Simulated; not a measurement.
**Single-point calculation, with input and output: Ga₁₂SiN₁₂ (part 1 of 2)**

System: Ga₁₂SiN₁₂ (slab, 25 atoms in the cell).
Method: DFT, PBE, dispersion d3bjatm, plane waves, PAW, spin-polarised.

The structure derives from an entry of the Crystallography Open Database. Figures and captions count atoms from 1; the log counts them from 0 in places.

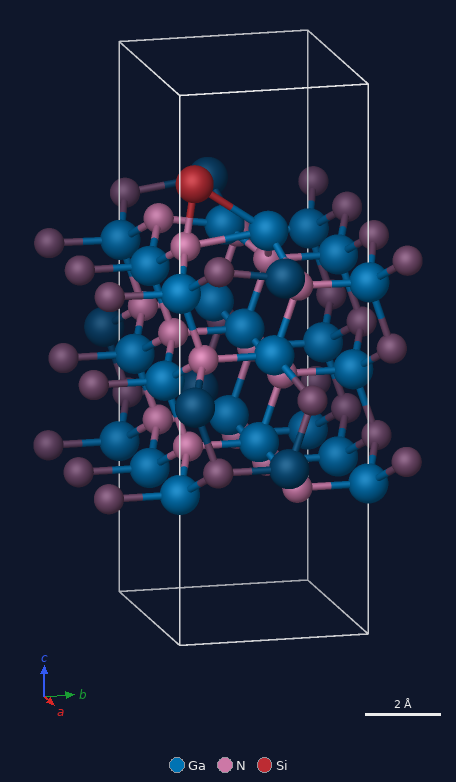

Fig. 1: The input geometry (ball-and-stick view of the cell of the calculation, with the vacuum cut short, seen slightly off an axis; neighbours outside the cell are drawn fainter). An atom can appear more than once, as a periodic image.

## The input
```yaml
crystal:
  lattice:
    - [6.3931260411, 0.0, 0.0]
    - [0.0, 5.20857103, 0.0]
    - [0.0, 0.0, 25.4593778214]
  atoms:
    - { symbol: Ga, position: [0.5, 0.0008110332, 0.3338651894] }
    - { symbol: Ga, position: [0.0, 0.0008110332, 0.3338651894] }
    - { symbol: "N", position: [0.5, 0.6241889668, 0.3338651894] }
    - { symbol: "N", position: [0.0, 0.6241889668, 0.3338651894] }
    - { symbol: Ga, position: [0.75, 0.5008110332, 0.3701099189] }
    - { symbol: Ga, position: [0.25, 0.5008110332, 0.3701099189] }
    - { symbol: "N", position: [0.75, 0.1241889668, 0.3701099189] }
    - { symbol: "N", position: [0.25, 0.1241889668, 0.3701099189] }
    - { symbol: Ga, position: [0.75, 0.0008110332, 0.4425993777] }
    - { symbol: Ga, position: [0.25, 0.0008110332, 0.4425993777] }
    - { symbol: "N", position: [0.75, 0.6241889668, 0.4425993777] }
    - { symbol: "N", position: [0.25, 0.6241889668, 0.4425993777] }
    - { symbol: Ga, position: [-0.0028580046, 0.5029494795, 0.4782766797] }
    - { symbol: Ga, position: [0.5028580046, 0.5029494795, 0.4782766797] }
    - { symbol: "N", position: [-0.0007386566, 0.1257968586, 0.4780380547] }
    - { symbol: "N", position: [0.5007386566, 0.1257968586, 0.4780380547] }
    - { symbol: Ga, position: [0.007864154, 0.0033853052, 0.5515783773] }
    - { symbol: Ga, position: [0.492135846, 0.0033853052, 0.5515783773] }
    - { symbol: "N", position: [-0.0029306631, 0.629487121, 0.5519940041] }
    - { symbol: "N", position: [0.5029306631, 0.629487121, 0.5519940041] }
    - { symbol: Ga, position: [0.25, 0.4788911473, 0.5762367909] }
    - { symbol: Ga, position: [0.75, 0.5505840913, 0.597722479] }
    - { symbol: "N", position: [0.25, 0.1290750705, 0.5874107678] }
    - { symbol: "N", position: [0.75, 0.1106307409, 0.5860275508] }
    - { symbol: Si, position: [0.75, 0.1595519576, 0.6528684394], spin: 2.0 }
basis:
  ecutwfc: 420
kpoints:
  mp_grid: { grid: [4, 5, 1], shift: [0.5, 0.5, 0.0] }
hamiltonian:
  xc: pbe
  dispersion: d3bjatm
scf:
  occupations: { method: gaussian, width: 0.05 }
output:
  forces: true
  eigenvalues: true
magnetization:
  spin_polarized: true
efield:
  axis: 3
  dipole_correction: true
  ramp_width: 0.04
```

Run on 4 threads of Arm Neoverse V1, 24 GiB of memory available, shared host.

Launch command:
```bash
dft run input.yaml --threads 4 --pin off --max-ram 10240MiB --backend cpu --events-out ev --progress --plain --runs-dir out
```

## Output
```
Engine: dft, aarch64-unknown-linux-gnu
Pseudopotentials: kind: paw
Pseudopotential: Ga, paw, valence charge 13, recommended cutoff 420 eV (normal), Ga.paw
Pseudopotential: N, paw, valence charge 5, recommended cutoff 420 eV (normal), N.paw
Pseudopotential: Si, paw, valence charge 4, recommended cutoff 420 eV (normal), Si.paw
Functional definition: PBE
  parameter kappa = 0.804
  parameter beta = 0.06672455060314922
  exchange = pbe_x(kappa = kappa, mu = beta*pi^2/3)
  correlation = pbe_c(beta = beta)
Crystal: 25 atoms, lattice volume = 847.773 Å³
Basis set: ecut = 420 eV, 16593 PW (Γ), exchange–correlation on 90×72×360 points (8 copies of the dense FFT grid, shifted against one another)
Bands: 136, of which v1, the nominal top of the filled ones, is band 110 counted from 1 (109 counted from 0)
Symmetry: 2 space group operations
k-points: 6 of 20 (time reversal used)
Non-local potential: Ga, projectors of the file, l = 0: 2, l = 1: 2, l = 2: 3, l = 3: 1
Non-local potential: N, projectors of the file, l = 0: 2, l = 1: 2, l = 2: 1
Non-local potential: Si, projectors of the file, l = 0: 2, l = 1: 2, l = 2: 2
PAW form: soft (Blöchl's): semilocal exchange-correlation on the pseudo side does not see the compensation charge
PAW one-centre angular grid: Ga, 590 points (default); XC on 64 Gauss nodes
PAW one-centre angular grid: N, 110 points (default); XC on 64 Gauss nodes
PAW one-centre angular grid: Si, 110 points (default); XC on 64 Gauss nodes
Initial density: superposition of atomic densities (neutral atoms: chi_scale 0, normalization atom)
Starting moments: Σ|m| = 2 μB on 1 of 25 sites
Initial wavefunctions: pseudopotential atomic-orbital guess
Functional: x = pbe(κ = 0.804, μ = 0.2195149727645171), c = pbe(β = 0.06672455060314922)
SCF iter   1: F=—  HF=-50674.050809 eV  |F-HF|=—  |Δ(HF+E_count)|=         —  Δρ=4.86e-2 (↑4.86e-2 ↓4.83e-2)  dr2=1.05e2  dr2_m=2.76e-1  M=0.400 μB ∫|m|=0.508 μB  β_m=0.30  ethr=3.10e-3  p=-0.000 e·Å  D=-1.52e-6 V/Å  ΔV_dip=0.00 eV  dr2_dipole=7.57e-1  V_vac-E_F(+/−)=6.61/6.61 eV  ⟨swp⟩=6.8  Hψ=6660  notcnv=0  defer=106
efield: sawtooth ramp at fractional position 0.9734 (placed from the atoms, in the widest stretch of the axis that holds none; the zero of the levels goes with the place), width 0.0400; the density the first Hamiltonian is built on has a dipole p = -0.000 e·Å; the dipole correction subtracts the counter field D = -1.52e-6 V/Å, which shifts the + side's vacuum level by +0.00 eV against the − side's; the planar-averaged density in the ramp window peaks in size at 2.3e-6 e/Å³
preconditioner: auto → Resta (q_TF=auto, 2.179 Å⁻¹)  ε∞=2.5  [insulator: Δε(μ)=0.170 eV  Ē_g=15.341 eV  σ=0.050 eV  W_gap=0.98  n_scr=142 (ndim 8)  ℏωp=18.9 eV  f_vac=0.585  D(μ)=0.25/eV (n_scr^D=0)  ε∞_Penn≈2.5  vacuum switching on, ρ_ref=1.7e-2 e/Å³]
spin=Collinear: Resta preconditioning applied to the charge; magnetization (m = ρ↑ − ρ↓) channel mixes plain (no charge-response kernel on spin).
SCF iter   2: F=—  HF=-50649.417005 eV  |F-HF|=—  |Δ(HF+E_count)|=    2.46e1  Δρ=1.86e-2 (↑1.79e-2 ↓1.86e-2)  dr2=1.29e1  dr2_m=1.80e-1  M=0.000 μB ∫|m|=0.389 μB  β_m=0.30  ethr=3.10e-3  p=0.362 e·Å  D=7.72e-2 V/Å  ΔV_dip=-1.97 eV  dr2_dipole=3.60e-1  V_vac-E_F(+/−)=4.77/6.74 eV  ⟨swp⟩=3.7  Hψ=3424  notcnv=0  defer=247  κ⁻¹=1.0e0(r=1)
SCF iter   3: F=—  HF=-50646.853631 eV  |F-HF|=—  |Δ(HF+E_count)|=    2.56e0  Δρ=1.10e-2 (↑1.07e-2 ↓1.10e-2)  dr2=2.02e0  dr2_m=9.30e-2  M=0.000 μB ∫|m|=0.325 μB  β_m=0.30  ethr=3.10e-3  p=0.032 e·Å  D=6.73e-3 V/Å  ΔV_dip=-0.17 eV  dr2_dipole=1.52e-3  V_vac-E_F(+/−)=4.54/4.71 eV  ⟨swp⟩=2.7  Hψ=2341  notcnv=0  defer=253  κ⁻¹=5.3e-2(r=2)
SCF iter   4: F=—  HF=-50646.738824 eV  |F-HF|=—  |Δ(HF+E_count)|=   1.15e-1  Δρ=7.04e-3 (↑6.89e-3 ↓7.04e-3)  dr2=7.88e-1  dr2_m=5.01e-2  M=0.000 μB ∫|m|=0.253 μB  β_m=0.30  ethr=9.18e-4  p=-0.015 e·Å  D=-3.11e-3 V/Å  ΔV_dip=0.08 eV  dr2_dipole=9.55e-4  V_vac-E_F(+/−)=4.58/4.50 eV  ⟨swp⟩=2.1  Hψ=1895  notcnv=0  defer=253  κ⁻¹=3.7e-3(r=3)
SCF iter   5: F=—  HF=-50646.733652 eV  |F-HF|=—  |Δ(HF+E_count)|=   5.17e-3  Δρ=2.23e-3 (↑2.23e-3 ↓2.07e-3)  dr2=3.37e-2  dr2_m=2.67e-2  M=0.000 μB ∫|m|=0.197 μB  β_m=0.30  ethr=3.58e-4  p=-0.024 e·Å  D=-5.05e-3 V/Å  ΔV_dip=0.13 eV  dr2_dipole=7.56e-6  V_vac-E_F(+/−)=4.44/4.31 eV  ⟨swp⟩=2.8  Hψ=2127  notcnv=0  defer=255  κ⁻¹=2.4e-4(r=4)
SCF iter   6: F=—  HF=-50646.765316 eV  |F-HF|=—  |Δ(HF+E_count)|=   3.17e-2  Δρ=1.47e-3 (↑1.47e-3 ↓1.44e-3)  dr2=7.41e-3  dr2_m=1.47e-2  M=0.000 μB ∫|m|=0.159 μB  β_m=0.30  ethr=1.53e-5  p=-0.019 e·Å  D=-4.12e-3 V/Å  ΔV_dip=0.10 eV  dr2_dipole=6.47e-5  V_vac-E_F(+/−)=4.40/4.30 eV  ⟨swp⟩=2.2  Hψ=2473  notcnv=0  defer=255  κ⁻¹=8.7e-5(r=5)
SCF iter   7: F=—  HF=-50646.783729 eV  |F-HF|=—  |Δ(HF+E_count)|=   1.84e-2  Δρ=1.07e-3 (↑1.07e-3 ↓1.07e-3)  dr2=2.22e-3  dr2_m=8.27e-3  M=0.000 μB ∫|m|=0.127 μB  β_m=0.30  ethr=3.37e-6  p=-0.025 e·Å  D=-5.24e-3 V/Å  ΔV_dip=0.13 eV  dr2_dipole=1.06e-7  V_vac-E_F(+/−)=4.40/4.27 eV  ⟨swp⟩=2.1  Hψ=2355  notcnv=0  defer=255
Mixer restart at iter 7: flushing history
spin-set hold released at iteration 7 (site moments contracting): the magnetisation degrees of freedom join the quasi-Newton model from the next iteration; the mixer history was flushed
SCF iter   8: F=—  HF=-50646.792906 eV  |F-HF|=—  |Δ(HF+E_count)|=   9.18e-3  Δρ=8.12e-4 (↑8.05e-4 ↓8.12e-4)  dr2=1.16e-3  dr2_m=4.73e-3  M=0.000 μB ∫|m|=0.102 μB  β_m=0.65  ethr=1.01e-6  p=-0.024 e·Å  D=-5.20e-3 V/Å  ΔV_dip=0.13 eV  dr2_dipole=2.05e-6  V_vac-E_F(+/−)=4.40/4.27 eV  ⟨swp⟩=2.3  Hψ=2240  notcnv=0  defer=255
density mixer auto → msr1: gapped (density of states about μ 0.24 of a free-electron gas's, 142 screened modes)
SCF iter   9: F=—  HF=-50646.805942 eV  |F-HF|=—  |Δ(HF+E_count)|=   1.30e-2  Δρ=1.89e-4 (↑1.69e-4 ↓1.89e-4)  dr2=8.64e-4  dr2_m=1.17e-4  M=-0.000 μB ∫|m|=0.024 μB  β_m=0.59  ethr=5.26e-7  p=-0.029 e·Å  D=-6.26e-3 V/Å  ΔV_dip=0.16 eV  dr2_dipole=7.19e-5  V_vac-E_F(+/−)=4.41/4.25 eV  ⟨swp⟩=3.7  Hψ=3425  notcnv=0  defer=255
SCF iter  10: F=—  HF=-50646.805934 eV  |F-HF|=—  |Δ(HF+E_count)|=   7.41e-6  Δρ=9.77e-5 (↑9.77e-5 ↓9.59e-5)  dr2=6.17e-5  dr2_m=6.37e-5  M=-0.000 μB ∫|m|=0.017 μB  β_m=0.74  ethr=3.93e-7  p=-0.025 e·Å  D=-5.42e-3 V/Å  ΔV_dip=0.14 eV  dr2_dipole=1.56e-6  V_vac-E_F(+/−)=4.41/4.27 eV  ⟨swp⟩=2.0  Hψ=2503  notcnv=0  defer=255
SCF iter  11: F=—  HF=-50646.806046 eV  |F-HF|=—  |Δ(HF+E_count)|=   1.12e-4  Δρ=4.64e-5 (↑4.64e-5 ↓3.61e-5)  dr2=5.27e-5  dr2_m=6.52e-6  M=-0.000 μB ∫|m|=0.007 μB  β_m=0.62  ethr=2.80e-8  p=-0.025 e·Å  D=-5.43e-3 V/Å  ΔV_dip=0.14 eV  dr2_dipole=3.40e-6  V_vac-E_F(+/−)=4.41/4.27 eV  ⟨swp⟩=3.0  Hψ=3241  notcnv=0  defer=255
SCF iter  12: F=—  HF=-50646.806048 eV  |F-HF|=—  |Δ(HF+E_count)|=   2.21e-6  Δρ=1.52e-5 (↑1.44e-5 ↓1.52e-5)  dr2=2.03e-6  dr2_m=1.49e-6  M=0.000 μB ∫|m|=0.004 μB  β_m=0.68  ethr=2.39e-8  p=-0.026 e·Å  D=-5.61e-3 V/Å  ΔV_dip=0.14 eV  dr2_dipole=4.76e-7  V_vac-E_F(+/−)=4.41/4.26 eV  ⟨swp⟩=2.0  Hψ=2723  notcnv=0  defer=255
SCF iter  13: F=—  HF=-50646.806053 eV  |F-HF|=—  |Δ(HF+E_count)|=   4.78e-6  Δρ=8.00e-6 (↑7.54e-6 ↓8.00e-6)  dr2=1.39e-6  dr2_m=3.79e-7  M=0.000 μB ∫|m|=0.002 μB  β_m=0.66  ethr=9.22e-10  p=-0.026 e·Å  D=-5.50e-3 V/Å  ΔV_dip=0.14 eV  dr2_dipole=5.23e-7  V_vac-E_F(+/−)=4.41/4.27 eV  ⟨swp⟩=3.1  Hψ=3141  notcnv=0  defer=255
SCF iter  14: F=—  HF=-50646.806054 eV  |F-HF|=—  |Δ(HF+E_count)|=   7.25e-7  Δρ=4.82e-6 (↑4.82e-6 ↓4.81e-6)  dr2=8.41e-8  dr2_m=1.69e-7  M=0.000 μB ∫|m|=0.001 μB  β_m=0.83  ethr=4.55e-11  p=-0.026 e·Å  D=-5.57e-3 V/Å  ΔV_dip=0.14 eV  dr2_dipole=1.67e-8  V_vac-E_F(+/−)=4.41/4.27 eV  ⟨swp⟩=19.2  Hψ=11397  notcnv=0
SCF iter  15: F=—  HF=-50646.806054 eV  |F-HF|=—  |Δ(HF+E_count)|=   6.53e-7  Δρ=2.61e-6 (↑2.61e-6 ↓2.43e-6)  dr2=1.36e-7  dr2_m=2.52e-8  M=0.000 μB ∫|m|=0.000 μB  β_m=0.68  ethr=3.82e-11  p=-0.026 e·Å  D=-5.56e-3 V/Å  ΔV_dip=0.14 eV  dr2_dipole=5.30e-12  V_vac-E_F(+/−)=4.41/4.27 eV  ⟨swp⟩=6.0  Hψ=6930  notcnv=0
iter 16 did not close the SCF: its close was put off for a magnetic moment that had not settled (scf_convergence_deferred on its scf_iter line)
SCF iter  16: F=-50646.806055 eV  HF=-50646.806055 eV  |F-HF|=9.53e-10  |Δ(HF+E_count)|=   5.57e-8  Δρ=8.11e-7 (↑7.04e-7 ↓8.11e-7)  dr2=5.56e-9  dr2_m=3.41e-9  M=0.000 μB ∫|m|=0.000 μB  β_m=0.71  ethr=3.82e-11  p=-0.026 e·Å  D=-5.56e-3 V/Å  ΔV_dip=0.14 eV  dr2_dipole=8.05e-12  V_vac-E_F(+/−)=4.41/4.27 eV  ⟨swp⟩=3.0  Hψ=5546  notcnv=0
iter 17 did not close the SCF: its close was put off for a magnetic moment that had not settled (scf_convergence_deferred on its scf_iter line)
SCF iter  17: F=-50646.806055 eV  HF=-50646.806055 eV  |F-HF|=2.38e-9  |Δ(HF+E_count)|=   8.37e-9  Δρ=3.48e-7 (↑3.48e-7 ↓3.23e-7)  dr2=2.13e-9  dr2_m=4.48e-10  M=0.000 μB ∫|m|=0.000 μB  β_m=0.63  ethr=2.53e-12  p=-0.026 e·Å  D=-5.56e-3 V/Å  ΔV_dip=0.14 eV  dr2_dipole=3.19e-12  V_vac-E_F(+/−)=4.41/4.27 eV  ⟨swp⟩=2.0  Hψ=5275  notcnv=0
SCF iter  18: F=-50646.806055 eV  HF=-50646.806055 eV  |F-HF|=1.75e-10  |Δ(HF+E_count)|=  1.89e-10  Δρ=1.33e-7 (↑1.33e-7 ↓1.14e-7)  dr2=2.35e-10  dr2_m=7.31e-11  M=0.000 μB ∫|m|=0.000 μB  ethr=1.00e-12  p=-0.026 e·Å  D=-5.56e-3 V/Å  ΔV_dip=0.14 eV  dr2_dipole=1.45e-11  V_vac-E_F(+/−)=4.41/4.27 eV  ⟨swp⟩=2.0  Hψ=4893  notcnv=0
SCF 1 converged in 18 iterations: F = -50646.806055 eV  dr2 = 2.35e-10
  greatest PAW one-centre occupation: 0.996 electrons in one spin orbital (limit 2), on the Ga atom at site 20 (counted from 0), in its partial waves of l = 2
```

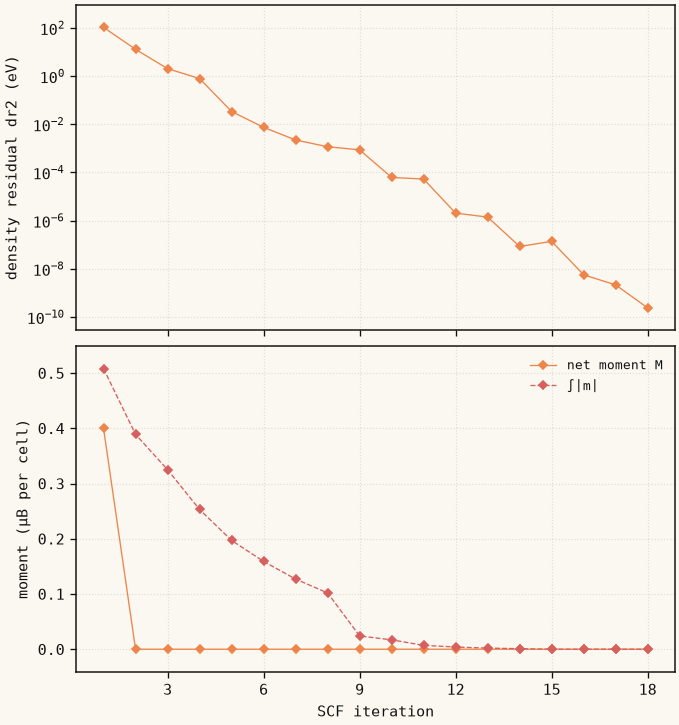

Fig. 2: Convergence of the self-consistent field: density residual dr2 and magnetic moment against the SCF iteration. The residual falls almost steadily, with no more than small rises. The net moment goes from 0.4 to 0.0 μB per cell, and ∫|m| falls to zero.

```
WARN: the starting moments were not kept: the SCF closed with an absolute magnetisation of 1.6e-5 μB, where they sum to 2 μB in size (1 site). That is at most 0.1 of that sum. Measured as dr2_m measures the in/out step, that magnetisation stands 2.7e-11 eV from none, at or under the dr2_threshold of 1.0e-7 eV: it is no larger than a step whose dr2_m would equal this threshold. The system may hold no moment; this SCF shows only that its start led to no more than that. To try another start: raise the starting moments (crystal.atoms[].spin, magnetization.per_species, magnetization.initial_magnetization, or on a non-collinear deck that types none of these the spinor_matrix: blocks that start its atoms; where the total moment is fixed, keep their sum and leave initial_magnetization as it is; typed ones take the place of any that the run laid by itself, positive ones on a crystal's lanthanoids without a Hubbard term where scf.initial_density.shell_occupations: [] is typed) or, if the notice of its spin-set hold's release reads "site moments contracting" or "site moments show no strong build", lengthen the hold (scf.mixing.spin_hold: { on: { confirm: 4 } }). Each may lead to a state that holds a moment. A second SCF, from the converged charge density, with the starting moments and any scf.initial_density.shell_occupations laid on it anew, would have followed, and was not run: the deck does not ask for one (magnetization.retry_lost_moments is false, the default). To let it run, set magnetization.retry_lost_moments: true and run the deck again, where that key's refused combinations let it; where memory then withholds it, that run's warning says so.
SCF converged after 18 iterations
Magnetization: 0.0000 μB (110.0000 up, 110.0000 down)
Absolute magnetization: 0.0000 μB (∫|ρ↑−ρ↓|, with the PAW one-centre terms)
Spin contamination: 0.0000 ħ² per cell (⟨S²⟩ above its minimum at these occupations)
```

The run behind this (25 atoms in its input) took 2.4 min on 4 threads of Arm Neoverse V1. The machine was shared, so the time is rough. The program was a development build.
